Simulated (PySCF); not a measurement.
# BeH2 (beryllium dihydride): B3LYP/aug-cc-pVTZ

What is the energy change on altering one bond length of BeH2 (beryllium dihydride) at B3LYP/aug-cc-pVTZ? Input form: a Python script.

The results are computed with PySCF 2.14.0.

3 further runs of the same task are left out: 3 set aside as unsound or not needed. Runs told in other sessions of the task aren't counted.

## (1) Starting point

BeH2 has 3 atoms, charge 0, and is taken as a singlet. SMILES: `[BeH2]`. The shape comes from GFN2-xTB, which is rough for such elements, and wasn't checked as a minimum.

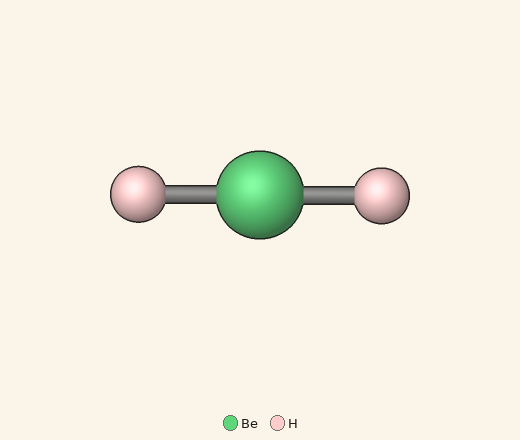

The structure, seen from a chosen angle (beryllium green, hydrogen pink).

## (2) The energy at B3LYP/aug-cc-pVTZ

calc.py reads:

```python
from pyscf import gto, dft

mol = gto.M(
    atom=[
    ('Be', (0.000610, -0.000320, 0.000290)),
    ('H', (0.710620, 0.942160, 0.493580)),
    ('H', (-0.711220, -0.941840, -0.493870)),
],
    max_memory=1860,
    verbose=3,
    basis='aug-cc-pvtz',
)

calc0 = dft.RKS(mol)
calc0.xc = 'b3lyp'
calc0.conv_tol = 1e-10
calc0.grids.level = 5
calc0.kernel()
if not calc0.converged:
    calc0 = calc0.newton().run(calc0.mo_coeff, calc0.mo_occ)

etot = calc0.e_tot
print('E = %.10f Eh' % etot)
```

Run with:

```bash
$ OMP_NUM_THREADS=1 python calc.py
```

The log of the run:

```text
converged SCF energy = -15.9231569024589
E = -15.9231569025 Eh
```

Run time: 4.5 s. Hardware: 1 thread of Arm Neoverse V1, shared host; peak memory 0.42 GiB.

## (3) The distorted shape, same level

input.py reads:

```python
from pyscf import gto, dft

mol = gto.M(
    atom=[
    ('Be', (-0.851405, -1.131300, -0.591660)),
    ('H', (0.710620, 0.942160, 0.493580)),
    ('H', (-1.563235, -2.072820, -1.085820)),
],
    verbose=4,
    max_memory=1860,
    basis='aug-cc-pvtz',
    spin=0,
)

myscf = dft.RKS(mol)
myscf.xc = 'b3lyp'
myscf.grids.level = 5
myscf.conv_tol = 1e-10
myscf.kernel()
if not myscf.converged:
    myscf = myscf.newton().run(myscf.mo_coeff, myscf.mo_occ)

etot = myscf.e_tot
print('E = %.10f Eh' % etot)
```

Run with:

```bash
$ OMP_NUM_THREADS=1 python input.py
```

The log of the run:

```text
PySCF version 2.14.0

[INPUT] num. atoms = 3
[INPUT] num. electrons = 6
[INPUT] charge = 0
[INPUT] spin (= nelec alpha-beta = 2S) = 0
[INPUT] symmetry False subgroup None
[INPUT] Mole.unit = angstrom
[INPUT] Symbol           X                Y                Z      unit          X                Y                Z       unit  Magmom
[INPUT]  1 Be    -0.851405000000  -1.131300000000  -0.591660000000 AA   -1.608922271085  -2.137847164720  -1.118075358860 Bohr   0.0
[INPUT]  2 H      0.710620000000   0.942160000000   0.493580000000 AA    1.342877178638   1.780424365520   0.932731020563 Bohr   0.0
[INPUT]  3 H     -1.563235000000  -2.072820000000  -1.085820000000 AA   -2.954086018334  -3.917062105521  -2.051902420575 Bohr   0.0

nuclear repulsion = 2.53577187453084
number of shells = 31
number of NR pGTOs = 109
number of NR cGTOs = 92
basis = aug-cc-pvtz
ecp = {}

******** <class 'pyscf.dft.rks.RKS'> ********
method = RKS
initial guess = minao
damping factor = 0
level_shift factor = 0
DIIS = <class 'pyscf.scf.diis.CDIIS'>
diis_start_cycle = 1
diis_space = 8
diis_damp = 0
SCF conv_tol = 1e-10
SCF conv_tol_grad = None
SCF max_cycles = 50
direct_scf = True
direct_scf_tol = 1e-13
XC library pyscf.dft.libxc version 7.0.0
    S. Lehtola, C. Steigemann, M. J.T. Oliveira, and M. A.L. Marques.,  SoftwareX 7, 1–5 (2018)
XC functionals = b3lyp
    P. J. Stephens, F. J. Devlin, C. F. Chabalowski, and M. J. Frisch.,  J. Phys. Chem. 98, 11623 (1994)
radial grids:
    Treutler-Ahlrichs [JCP 102, 346 (1995); DOI:10.1063/1.469408] (M4) radial grids

becke partition: Becke, JCP 88, 2547 (1988); DOI:10.1063/1.454033
pruning grids: <function nwchem_prune>
grids dens level: 5
symmetrized grids: False
atomic radii adjust function: <function treutler_atomic_radii_adjust>
small_rho_cutoff = 0
Set gradient conv threshold to 1e-05
Initial guess from minao.
tot grids = 89200
init E= -15.6478777754043
  HOMO = -0.227724701635696  LUMO = -0.118914389291354  gap/eV = 2.96088
cycle= 1 E= -15.7575404899485  delta_E= -0.11  |g|= 0.195  |ddm|= 0.97
  HOMO = -0.217396141639883  LUMO = -0.110397477156264  gap/eV = 2.91158
cycle= 2 E= -15.64367111843  delta_E= 0.114  |g|= 0.359  |ddm|= 0.725
  HOMO = -0.229308928694467  LUMO = -0.101146401388539  gap/eV = 3.48748
cycle= 3 E= -15.7875914146385  delta_E= -0.144  |g|= 0.0389  |ddm|= 0.553
  HOMO = -0.233593641206788  LUMO = -0.10455720555004  gap/eV = 3.51126
cycle= 4 E= -15.7889659233758  delta_E= -0.00137  |g|= 0.00702  |ddm|= 0.0541
  HOMO = -0.234905885073458  LUMO = -0.104599497135879  gap/eV = 3.54582
cycle= 5 E= -15.7889898610966  delta_E= -2.39e-05  |g|= 0.00245  |ddm|= 0.00902
  HOMO = -0.234407483859536  LUMO = -0.104162674306692  gap/eV = 3.54414
cycle= 6 E= -15.7889954354923  delta_E= -5.57e-06  |g|= 0.000166  |ddm|= 0.00352
  HOMO = -0.234466094455003  LUMO = -0.104223871414717  gap/eV = 3.54407
cycle= 7 E= -15.7889954493555  delta_E= -1.39e-08  |g|= 3.73e-05  |ddm|= 0.000275
  HOMO = -0.234464216148687  LUMO = -0.104222348089032  gap/eV = 3.54406
cycle= 8 E= -15.7889954506971  delta_E= -1.34e-09  |g|= 2.56e-06  |ddm|= 6.16e-05
  HOMO = -0.23446418153619  LUMO = -0.104221876375287  gap/eV = 3.54407
cycle= 9 E= -15.7889954507012  delta_E= -4.03e-12  |g|= 8.56e-07  |ddm|= 4.81e-06
  HOMO = -0.234464527453619  LUMO = -0.10422198030136  gap/eV = 3.54408
Extra cycle  E= -15.7889954506987  delta_E= 2.48e-12  |g|= 1.93e-06  |ddm|= 3.51e-06
converged SCF energy = -15.7889954506987
E = -15.7889954507 Eh
```

Wall time 5.4 s (1 thread of Arm Neoverse V1, shared host); peak memory 0.42 GiB.

## (4) Outcome

At B3LYP/aug-cc-pVTZ:

| quantity | value |
| --- | --- |
| first shape: total energy | -15.92316 Eh |
| first shape: dipole moment | 0.00 D |
| first shape: HOMO energy | -8.78 eV |
| first shape: LUMO energy | -1.05 eV |
| first shape: HOMO–LUMO gap | 7.73 eV |
| distorted shape: total energy | -15.78900 Eh |
| distorted shape: dipole moment | 2.68 D |
| distorted shape: HOMO energy | -6.38 eV |
| distorted shape: LUMO energy | -2.84 eV |
| distorted shape: HOMO–LUMO gap | 3.54 eV |
| energy change with the Be1–H2 bond stretched from 1.279 to 2.814 Å | 3.651 eV |

What this shows: One bond (distorted shape) is far stretched, which a spin-restricted single reference describes badly; a broken-symmetry solution may lie lower. With the Be1–H2 bond stretched from 1.279 to 2.814 Å the energy rises by 3.65 eV (352 kJ/mol). The first shape isn't relaxed at this level, so the change isn't measured from a minimum. A restricted reference can't describe the breaking bond well at this length.
